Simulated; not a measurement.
Single-point calculation, with input and output: SiF4

The run: single-point calculation of SiF4. Method and program: RHF-MP2, frozen core/def2-QZVPP.

The geometry comes from this level: PBE0-D4/def2-TZVP.

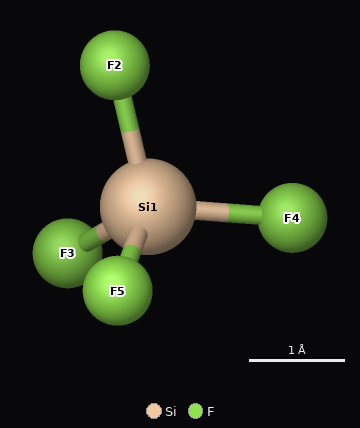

Figure 1. The structure as given in the input (ball-and-stick view, seen at a tilt; atoms are numbered from 1 in the order of the input). Bond lengths as drawn: F–Si 1.56 Å.

**Input file**
```yaml
crystal:
  periodic: [false, false, false]
  atoms:
    - {symbol: Si, position_ang: [-1.131990, -0.620686, -0.642321]}
    - {symbol: F, position_ang: [0.226165, -1.391724, -0.656674]}
    - {symbol: F, position_ang: [-2.260761, -1.544220, -1.200770]}
    - {symbol: F, position_ang: [-1.478491, -0.203250, 0.822245]}
    - {symbol: F, position_ang: [-1.015421, 0.655992, -1.534349]}
basis:
  gaussian: {orbitals: "def2-QZVPP.json"}
correlation: {method: mp2}
```

Run on 8 threads of Arm Neoverse V1, 23 GiB of memory available, shared host.

Run as:
```bash
dft run in.yaml --threads 8 --pin off --events-out ev --progress --plain --max-ram 19148MiB
```

**The program's output**
```
Functional definition: HF
  name "HF"
  cite "Fock, Z. Phys. 61, 126 (1930) doi:10.1007/BF01340294"
  parent pbe
  exchange = exact_x
  correlation = 0
1860 factors; integrals over basis functions are off by at most 5.8e-4 eV
mean field evaluation 1: about -18696.8488 eV, gradient 4.6e1 eV
mean field evaluation 2: about -18696.9443 eV, gradient 4.6e1 eV
mean field evaluation 4: about -18699.9362 eV, gradient 1.9e0 eV
mean field evaluation 8: about -18699.9553 eV, gradient 5.8e-2 eV
mean field -18699.95528363 eV, -687.2106813886 hartree, gradient 1.1e-6 eV, S^2 0.000000; 0 other end points of the search recorded, 0 dependent functions left out
9 core orbitals not correlated: weight in the atoms' cores, before any rotation towards them, 1.000 or more for the frozen orbitals, at most 0.000 for the correlated occupied ones
reference -18699.95528363 eV, -687.2106813886 hartree; 16, 16 occupied and 273, 273 virtual orbitals, 1860 factors
second order -32.90178318 eV of doubles, -0.00000000 eV of singles
Total energy: -18732.85706682 eV, -688.4197996189 hartree
```

**Results in brief**

```json
{"quantity": "outcome", "value": "converged"}
{"quantity": "total energy", "value": "−18732.8571 eV"}
{"quantity": "mean-field energy", "value": "−18699.9553 eV"}
{"quantity": "SCF solution under orbital rotations", "value": "stable"}
{"quantity": "wall time", "value": "3 s (CPU time 21 s)"}
{"quantity": "peak memory", "value": "0.93 GiB"}
```
